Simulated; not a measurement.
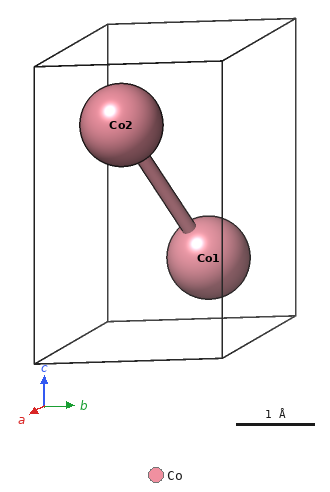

Figure 1. The structure as given in the input (ball-and-stick view of the cell of the calculation, seen slightly off an axis; atoms are numbered from 1 in the order of the input). Near neighbours in the crystal (not all of them lie inside the picture): Co has 12 Co at 2.44 to 2.45 Å.

Geometry relaxation, with input and output: Co (part 1 of 2)

- system: Co (P6₃/mmc, 2 atoms in the cell)
- method: DFT PBEsol, scalar-relativistic, plane waves, PAW, PAW set soft_1, spin-polarised

The structure derives from an entry of the Crystallography Open Database. Figures and captions count atoms from 1; the log counts them from 0 in places.

### Input
```yaml
crystal:
  lattice:
    - [2.4519195784, 0.0, 0.0]
    - [-1.2259597892, 2.1234246429, 0.0]
    - [0.0, 0.0, 3.9672384512]
  atoms:
    - { symbol: Co, position: [0.3333333333, 0.6666666667, 0.25], spin: 1.74 }
    - { symbol: Co, position: [0.6666666667, 0.3333333333, 0.75], spin: 1.74 }
basis:
  ecutwfc: 520.0
kpoints:
  mp_grid: { grid: [21, 21, 10] }
hamiltonian:
  xc: pbesol
  pseudopotentials: { kind: paw, paw: { folder: soft_1 } }
scf:
  occupations: { method: gaussian, width: 0.1 }
output:
  forces: true
  stress: true
  eigenvalues: true
  populations: true
magnetization:
  spin_polarized: true
relax:
  adjacent_minimum: "off"
  f_tol: 0.005
  max_steps: 80
  cell: { stress_tol: 0.05 }
```

Hardware: 4 threads of Arm Neoverse N1, 98 GiB of memory available, shared host.

Command:
```bash
dft run input.yaml --threads 4 --pin off --max-ram 8192MiB --backend cpu --events-out ev --progress --plain --runs-dir out
```

### What the program printed
```
Warning: [file] the record states the generating functional pbe (its physics header spells it `PBE`), which answers neither for hamiltonian.xc's functional nor for the pbesol family's — results may be inconsistent (PPs are generated against a specific XC)
Engine: dft, aarch64-unknown-linux-gnu
Pseudopotentials: kind: paw
Pseudopotential: Co, paw, valence charge 17, recommended cutoff 420 eV (normal), [file]
Functional definition: PBEsol
  exchange = pbesol_x
  correlation = pbesol_c
Crystal: 2 atoms, lattice volume = 20.655 Å³
Basis set: ecut = 520 eV, 573 PW (Γ), exchange–correlation on 40×40×60 points (8 copies of the dense FFT grid, shifted against one another)
Bands: 23, of which v1, the nominal top of the filled ones, is band 17 counted from 1 (16 counted from 0)
Symmetry: 24 space group operations
Space group: P63/mmc (ITA 194), of the structure as read, at distance tolerance 2.7e-5 Å
Magnetic group: BNS 194.263 (UNI 1493), of the structure as read, at distance tolerance 2.7e-5 Å
k-points: 288 of 4410
Non-local potential: Co, projectors of the file, l = 0: 3, l = 1: 2, l = 2: 3, l = 3: 1
PAW form: soft (Blöchl's): semilocal exchange-correlation on the pseudo side does not see the compensation charge
PAW frozen core: Co, regenerated for the run's functional, and the local potential with it (the file was generated under x = pbe(κ = 0.804, μ = 0.2195149727645171), c = pbe(β = 0.06672455060314922))
PAW one-centre angular grid: Co, 590 points (default); XC on 64 Gauss nodes
Initial density: superposition of atomic densities (chi_scale 0.1, normalization cell)
Starting moments: Σ|m| = 3.48 μB on 2 of 2 sites
Initial wavefunctions: pseudopotential atomic-orbital guess
Functional: x = pbesol(κ = 0.804, μ = 0.12345679012345678), c = pbesol(β = 0.046)
SCF iter   1: F=—  HF=-10185.564017 eV  |F-HF|=—  |Δ(HF+E_count)|=         —  Δρ=9.57e-2 (↑4.27e-2 ↓9.57e-2)  dr2=2.59e0  dr2_m=1.44e-1  M=3.263 μB ∫|m|=3.379 μB  β_m=0.30  ethr=3.10e-3  ⟨swp⟩=5.5  Hψ=51506  notcnv=0
Mixer restart at iter 1: flushing history
preconditioner: auto → none  [metal: Δε(μ)=0.003 eV  Ē_g=9.489 eV  σ=0.100 eV  W_gap=0.02  n_scr=8 (ndim 8)  ℏωp=34.7 eV  f_vac=0.000  D(μ)=1.70/eV (n_scr^D=22)  sad-step TF]
SCF iter   2: F=—  HF=-10184.467335 eV  |F-HF|=—  |Δ(HF+E_count)|=    1.10e0  Δρ=3.44e-2 (↑2.59e-2 ↓3.44e-2)  dr2=1.12e-1  dr2_m=1.36e-1  M=3.292 μB ∫|m|=3.449 μB  β_m=0.33  ethr=3.10e-3  ⟨swp⟩=3.3  Hψ=26986  notcnv=0  defer=800
SCF iter   3: F=—  HF=-10185.042103 eV  |F-HF|=—  |Δ(HF+E_count)|=         —  Δρ=3.28e-2 (↑3.28e-2 ↓1.10e-2)  dr2=5.20e-2  dr2_m=7.22e-2  M=3.285 μB ∫|m|=3.480 μB  β_m=0.33  ethr=3.29e-4  ⟨swp⟩=2.0  Hψ=17995  notcnv=0  defer=800
Mixer restart at iter 3: flushing history
SCF iter   4: F=—  HF=-10185.458462 eV  |F-HF|=—  |Δ(HF+E_count)|=   4.16e-1  Δρ=2.01e-2 (↑2.01e-2 ↓6.13e-3)  dr2=2.26e-2  dr2_m=2.56e-2  M=3.248 μB ∫|m|=3.462 μB  β_m=0.61  ethr=1.53e-4  ⟨swp⟩=2.6  Hψ=22864  notcnv=0  defer=800
SCF iter   5: F=—  HF=-10185.961141 eV  |F-HF|=—  |Δ(HF+E_count)|=   5.03e-1  Δρ=1.12e-2 (↑9.29e-3 ↓1.12e-2)  dr2=4.96e-2  dr2_m=8.78e-4  M=3.160 μB ∫|m|=3.420 μB  β_m=0.80  ethr=6.65e-5  ⟨swp⟩=2.5  Hψ=24234  notcnv=0  defer=778
SCF iter   6: F=—  HF=-10186.010256 eV  |F-HF|=—  |Δ(HF+E_count)|=   4.91e-2  Δρ=8.49e-3 (↑8.49e-3 ↓3.98e-3)  dr2=1.58e-2  dr2_m=1.18e-3  M=3.132 μB ∫|m|=3.403 μB  β_m=0.72  ethr=6.65e-5  ⟨swp⟩=2.1  Hψ=26115  notcnv=0  defer=763
SCF iter   7: F=—  HF=-10186.003092 eV  |F-HF|=—  |Δ(HF+E_count)|=   7.16e-3  Δρ=1.07e-3 (↑1.07e-3 ↓1.01e-3)  dr2=3.97e-5  dr2_m=1.85e-4  M=3.127 μB ∫|m|=3.401 μB  β_m=0.85  ethr=4.65e-5  ⟨swp⟩=2.6  Hψ=24114  notcnv=0  defer=766
SCF iter   8: F=—  HF=-10186.003746 eV  |F-HF|=—  |Δ(HF+E_count)|=   6.54e-4  Δρ=3.45e-4 (↑2.06e-4 ↓3.45e-4)  dr2=8.98e-6  dr2_m=1.26e-5  M=3.123 μB ∫|m|=3.398 μB  β_m=0.81  ethr=1.17e-7  ⟨swp⟩=2.2  Hψ=21870  notcnv=0  defer=766
SCF iter   9: F=—  HF=-10186.003798 eV  |F-HF|=—  |Δ(HF+E_count)|=   5.20e-5  Δρ=6.77e-5 (↑1.65e-5 ↓6.77e-5)  dr2=6.88e-7  dr2_m=2.35e-7  M=3.122 μB ∫|m|=3.397 μB  β_m=0.89  ethr=2.64e-8  ⟨swp⟩=2.0  Hψ=17979  notcnv=0  defer=766
SCF iter  10: F=—  HF=-10186.003799 eV  |F-HF|=—  |Δ(HF+E_count)|=   1.60e-6  Δρ=1.93e-5 (↑5.56e-6 ↓1.93e-5)  dr2=7.64e-8  dr2_m=9.96e-9  M=3.121 μB ∫|m|=3.397 μB  β_m=0.94  ethr=2.02e-9  ⟨swp⟩=2.1  Hψ=18571  notcnv=0  defer=766
SCF iter  11: F=-10186.003799 eV  HF=-10186.003799 eV  |F-HF|=6.35e-10  |Δ(HF+E_count)|=   3.50e-8  Δρ=2.17e-6 (↑6.92e-7 ↓2.17e-6)  dr2=9.78e-10  dr2_m=1.12e-10  M=3.121 μB ∫|m|=3.397 μB  ethr=2.25e-10  ⟨swp⟩=5.7  Hψ=55379  notcnv=0
SCF 1 converged in 11 iterations: F = -10186.003799 eV  dr2 = 9.78e-10
  greatest PAW one-centre occupation: 1.001 electrons in one spin orbital (limit 2), on the Co atom at site 1 (counted from 0), in its partial waves of l = 1
relax step   1: F+E_penalty+E_count = -10186.00379939 eV  Δ(F+E_penalty+E_count) = +0.000e0 eV  max|allowed force component| = 1.850e-17 eV/Å  Δτ_max = 0.0000 Å  P = +0.739 GPa  Ω = 20.655 Å³  (11 SCF iters, dr2 threshold 1.00e-7 eV, accepted)
Crystal: 2 atoms, lattice volume = 20.687 Å³
Initial density: handed on by an earlier stage of this run
Starting moments: Σ|m| = 3.48 μB on 2 of 2 sites; this step starts from the density that it was given
Initial wavefunctions: those handed on with the density
iter 1 solved again at ethr=9.24e-8 eV; its pass at ethr=3.10e-3 eV (dr2=3.14e-5 eV) is discarded
SCF iter   1: F=—  HF=-10186.003924 eV  |F-HF|=—  |Δ(HF+E_count)|=         —  Δρ=3.18e-4 (↑3.18e-4 ↓2.03e-4)  dr2=3.51e-5  dr2_m=1.03e-6  M=3.122 μB ∫|m|=3.399 μB  β_m=0.65  ethr=9.24e-8  ⟨swp⟩=2.1  Hψ=63652  notcnv=0
preconditioner: auto → none  [metal: Δε(μ)=0.004 eV  Ē_g=9.896 eV  σ=0.100 eV  W_gap=0.02  n_scr=2 (ndim 8)  ℏωp=34.6 eV  f_vac=0.000  D(μ)=1.63/eV (n_scr^D=22)]
SCF iter   2: F=—  HF=-10186.003928 eV  |F-HF|=—  |Δ(HF+E_count)|=   4.03e-6  Δρ=3.61e-4 (↑3.61e-4 ↓3.18e-4)  dr2=4.96e-5  dr2_m=1.18e-7  M=3.122 μB ∫|m|=3.399 μB  β_m=0.26  ethr=9.24e-8  ⟨swp⟩=2.0  Hψ=23167  notcnv=0
SCF iter   3: F=—  HF=-10186.003913 eV  |F-HF|=—  |Δ(HF+E_count)|=   1.45e-5  Δρ=9.39e-5 (↑5.19e-5 ↓9.39e-5)  dr2=1.64e-6  dr2_m=1.74e-7  M=3.122 μB ∫|m|=3.399 μB  β_m=0.62  ethr=9.24e-8  ⟨swp⟩=2.0  Hψ=18263  notcnv=0
SCF iter   4: F=—  HF=-10186.003921 eV  |F-HF|=—  |Δ(HF+E_count)|=   8.12e-6  Δρ=5.50e-5 (↑1.23e-5 ↓5.50e-5)  dr2=4.71e-7  dr2_m=1.26e-7  M=3.123 μB ∫|m|=3.399 μB  β_m=0.81  ethr=4.82e-9  ⟨swp⟩=2.0  Hψ=22026  notcnv=0
SCF iter   5: F=—  HF=-10186.003924 eV  |F-HF|=—  |Δ(HF+E_count)|=   2.69e-6  Δρ=2.78e-5 (↑8.29e-6 ↓2.78e-5)  dr2=1.39e-7  dr2_m=2.13e-8  M=3.123 μB ∫|m|=3.400 μB  β_m=0.78  ethr=1.38e-9  ⟨swp⟩=2.0  Hψ=18522  notcnv=0
SCF iter   6: F=-10186.003924 eV  HF=-10186.003924 eV  |F-HF|=2.86e-8  |Δ(HF+E_count)|=   3.10e-7  Δρ=1.04e-5 (↑9.10e-6 ↓1.04e-5)  dr2=4.42e-8  dr2_m=5.47e-10  M=3.123 μB ∫|m|=3.400 μB  ethr=4.09e-10  ⟨swp⟩=2.9  Hψ=52793  notcnv=0
SCF 2 converged in 6 iterations: F = -10186.003924 eV  dr2 = 4.42e-8
relax step   2: F+E_penalty+E_count = -10186.00392421 eV  Δ(F+E_penalty+E_count) = -1.248e-4 eV  max|allowed force component| = 9.252e-18 eV/Å  Δτ_max = 0.0000 Å  P = +0.356 GPa  Ω = 20.687 Å³  energy of the carried Pulay correction = -6.596e-6 eV  (6 SCF iters, dr2 threshold 2.00e-7 eV, accepted)
Crystal: 2 atoms, lattice volume = 20.717 Å³
iter 1 solved again at ethr=8.28e-8 eV; its pass at ethr=3.10e-3 eV (dr2=2.82e-5 eV) is discarded
SCF iter   1: F=—  HF=-10186.003961 eV  |F-HF|=—  |Δ(HF+E_count)|=         —  Δρ=2.98e-4 (↑2.98e-4 ↓1.96e-4)  dr2=3.16e-5  dr2_m=8.89e-7  M=3.124 μB ∫|m|=3.401 μB  β_m=0.65  ethr=8.28e-8  ⟨swp⟩=2.0  Hψ=63763  notcnv=0
preconditioner: auto → none  [metal: Δε(μ)=0.004 eV  Ē_g=9.882 eV  σ=0.100 eV  W_gap=0.02  n_scr=2 (ndim 8)  ℏωp=34.6 eV  f_vac=0.000  D(μ)=1.63/eV (n_scr^D=22)]
SCF iter   2: F=—  HF=-10186.003964 eV  |F-HF|=—  |Δ(HF+E_count)|=   3.13e-6  Δρ=3.40e-4 (↑3.40e-4 ↓2.96e-4)  dr2=4.34e-5  dr2_m=1.26e-7  M=3.124 μB ∫|m|=3.401 μB  β_m=0.26  ethr=8.28e-8  ⟨swp⟩=2.0  Hψ=23166  notcnv=0
SCF iter   3: F=—  HF=-10186.003952 eV  |F-HF|=—  |Δ(HF+E_count)|=   1.28e-5  Δρ=8.29e-5 (↑4.46e-5 ↓8.29e-5)  dr2=1.22e-6  dr2_m=1.49e-7  M=3.124 μB ∫|m|=3.401 μB  β_m=0.60  ethr=8.28e-8  ⟨swp⟩=2.0  Hψ=18319  notcnv=0
SCF iter   4: F=—  HF=-10186.003958 eV  |F-HF|=—  |Δ(HF+E_count)|=   6.57e-6  Δρ=4.97e-5 (↑1.08e-5 ↓4.97e-5)  dr2=3.79e-7  dr2_m=1.05e-7  M=3.124 μB ∫|m|=3.402 μB  β_m=0.80  ethr=3.58e-9  ⟨swp⟩=2.0  Hψ=22073  notcnv=0
SCF iter   5: F=—  HF=-10186.003960 eV  |F-HF|=—  |Δ(HF+E_count)|=   2.21e-6  Δρ=2.73e-5 (↑7.76e-6 ↓2.73e-5)  dr2=1.29e-7  dr2_m=2.15e-8  M=3.124 μB ∫|m|=3.402 μB  β_m=0.79  ethr=1.12e-9  ⟨swp⟩=2.0  Hψ=18532  notcnv=0
SCF iter   6: F=-10186.003961 eV  HF=-10186.003961 eV  |F-HF|=3.25e-8  |Δ(HF+E_count)|=   3.00e-7  Δρ=1.11e-5 (↑9.36e-6 ↓1.11e-5)  dr2=4.99e-8  dr2_m=6.10e-10  M=3.125 μB ∫|m|=3.402 μB  ethr=3.80e-10  ⟨swp⟩=2.9  Hψ=52520  notcnv=0
SCF 3 converged in 6 iterations: F = -10186.003961 eV  dr2 = 4.99e-8
relax step   3: F+E_penalty+E_count = -10186.00396061 eV  Δ(F+E_penalty+E_count) = -3.640e-5 eV  max|allowed force component| = 2.776e-17 eV/Å  Δτ_max = 0.0000 Å  P = -0.002 GPa  Ω = 20.717 Å³  energy of the carried Pulay correction = -1.276e-5 eV  (6 SCF iters, dr2 threshold 2.00e-7 eV, accepted)
Initial wavefunctions: pseudopotential atomic-orbital guess (no wavefunctions were taken with the density)
iter 1 solved again at ethr=1.40e-9 eV; its pass at ethr=3.10e-3 eV (dr2=4.75e-7 eV) is discarded
```
